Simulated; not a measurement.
# Bands of RaF₂ along high-symmetry lines

RaF₂, cubic, space group Fm3̄m (No. 225); a = 6.368 Å. The plot shows bands taken from a PBE calculation with spin–orbit coupling by the program (a plane-wave cutoff of 540 eV and 6 × 6 × 6 k-points). Dots are the computed points. Zero is the top of the valence band.

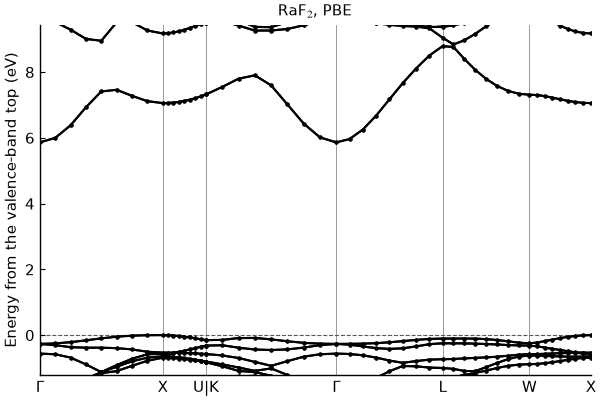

**Where on the path does the valence band peak?** At X.

**Where is the bottom of the conduction band?** At Γ.

**Is the gap on this path direct, and how large is it?** Indirect, 5.86 eV; the smallest vertical gap is 6.13 eV.

PBE as a rule gives too small a gap, so the measured one is probably larger.

The run (SCF, dense-mesh levels and bands, from a saved state, PBE, spin-orbit, RaF2, 3 atoms, k-mesh 6×6×6, cutoff 540 eV, dense mesh 14×14×14) took 34 s on 4 threads of Arm Neoverse V2, shared host. The earlier runs whose files it reads are not counted.
